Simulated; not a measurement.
## Single-point calculation, with input and output: Pt₃P (charge −1)

Pt₃P, charge −1, multiplicity 5, computed with UKS PBE0-D4/def2-TZVPD.

The geometry comes from this level: B3LYP-D4/def2-SVPD.

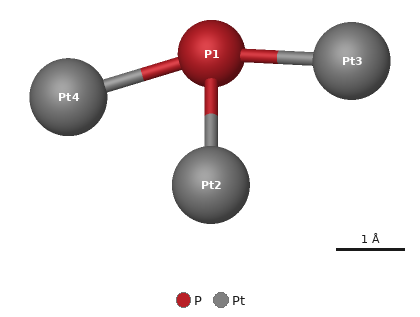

**Figure 1.** The input geometry (ball-and-stick view, seen at a tilt; atoms are numbered from 1 in the order of the input). Sticks mark near contacts. Bond lengths as drawn: P–Pt 2.20 to 2.28 Å.

### Results in brief

```tsv
quantity	value
outcome	converged
total energy	−19030.2161 eV
mean-field energy	−19029.9756 eV
dispersion energy	−0.2405 eV
⟨S²⟩	6.048
SCF solution under orbital rotations	stable
HOMO (either spin)	−0.57 eV
LUMO (either spin)	0.48 eV
hardware	4 threads of AMD EPYC, 23 GiB of memory available, shared host
wall time	11 s (CPU time 42 s)
peak memory	0.76 GiB
```

### The input
```yaml
crystal:
  periodic: [false, false, false]
  atoms:
    - {symbol: P, position_ang: [0.137535, 0.805399, -0.052367]}
    - {symbol: Pt, position_ang: [-0.365461, -1.414718, 0.102639]}
    - {symbol: Pt, position_ang: [-0.069627, 0.197178, -2.160270]}
    - {symbol: Pt, position_ang: [0.297554, 0.412130, 2.109999]}
basis:
  gaussian: {orbitals: def2-TZVPD, initial_orbitals: start.molden}
total_charge: -1
magnetization: {spin_polarized: true, initial_magnetization: 4}
hamiltonian: {xc: pbe0, dispersion: d4}
scf: {omitted_lower_state_checks: [starts]}
output: {orbitals: {seedname: orbitals}}
```

Launch command:
```bash
dft run in.yaml --threads 4 --pin off --events-out ev --progress --plain --max-ram 3916MiB
```

### The program's output
```
Functional definition: PBE0
  name "PBE0"
  cite "Adamo & Barone, J. Chem. Phys. 110, 6158 (1999) doi:10.1063/1.478522"
  cite "Perdew, Burke & Ernzerhof, Phys. Rev. Lett. 77, 3865 (1996) doi:10.1103/PhysRevLett.77.3865"
  parent pbe
  parameter a = 0.25
  parameter kappa = 0.804
  parameter beta = 0.06672455060314922
  exchange = (1 - a)*pbe_x(kappa = kappa, mu = beta*pi^2/3) + a*exact_x
  correlation = pbe_c(beta = beta)
these checks for a lower state are left out or cut short: starts
1528 factors; their error is unknown
mean field evaluation 1: about -19028.6996 eV, gradient 5.7e1 eV
mean field evaluation 2: about -19029.8144 eV, gradient 1.7e0 eV
mean field evaluation 4: about -19029.9754 eV, gradient 1.1e-1 eV
mean field evaluation 8: about -19029.9755 eV, gradient 2.5e-5 eV
mean field -19029.97553031 eV, -699.3387017581 hartree, gradient 2.5e-5 eV, S^2 6.047663; 0 other end points of the search recorded, 0 dependent functions left out
reference -19029.97557657 eV, -699.3387034581 hartree; 37, 33 occupied and 135, 139 virtual orbitals, 1528 factors
Total energy: -19030.21611163 eV, -699.3475429588 hartree
Checks for a lower state left out: starts
```

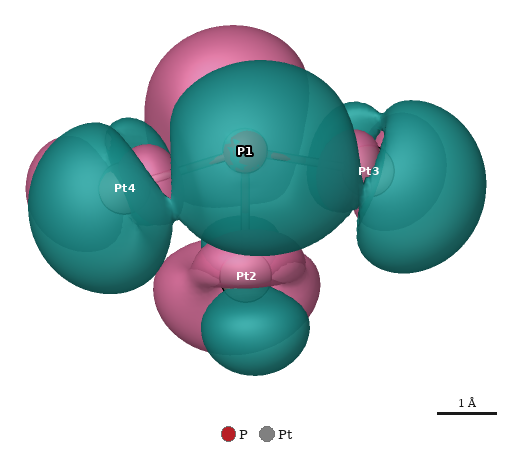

**Figure 2.** The HOMO−1 (α) at ±0.04 Å⁻³ᐟ² (teal and pink are the two phases), seen at a tilt. Its weight (Hirshfeld) is mainly on P1 (45 %), Pt3 (20 %), Pt4 (20 %) and Pt2 (15 %). Its energy is −0.99 eV.

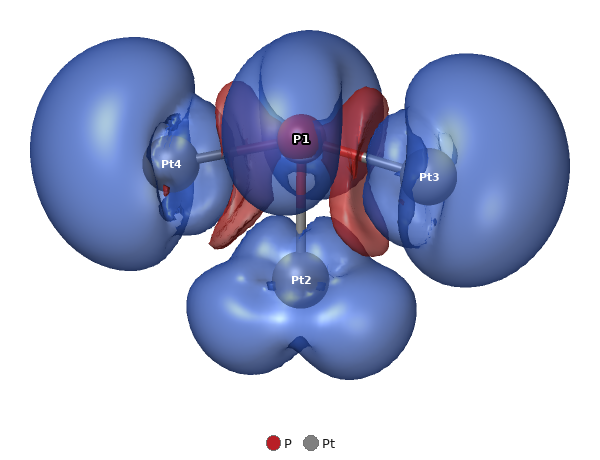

**Figure 3.** Isosurfaces of the spin density (α minus β) at +0.01 (blue) and −0.01 e/Å³ (red), seen at a tilt. The unpaired spin (4 electrons) lies mostly on Pt3 (about 1.2), Pt4 (about 1.2), Pt2 (about 0.9) and P1 (about 0.7), in electrons by Hirshfeld's partition.

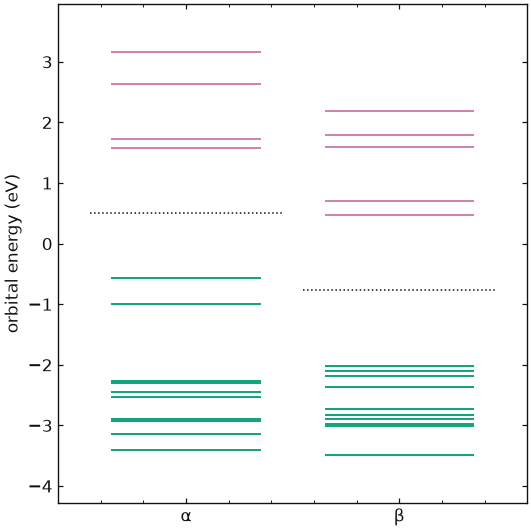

**Figure 4.** Orbital energies near the frontier for α and β spins; the dotted line parts filled from empty levels, and levels within 0.02 eV of each other stand side by side. α: highest filled −0.57 eV, lowest empty 1.57 eV, 2.14 eV apart; β: highest filled −2.02 eV, lowest empty 0.48 eV, 2.50 eV apart.
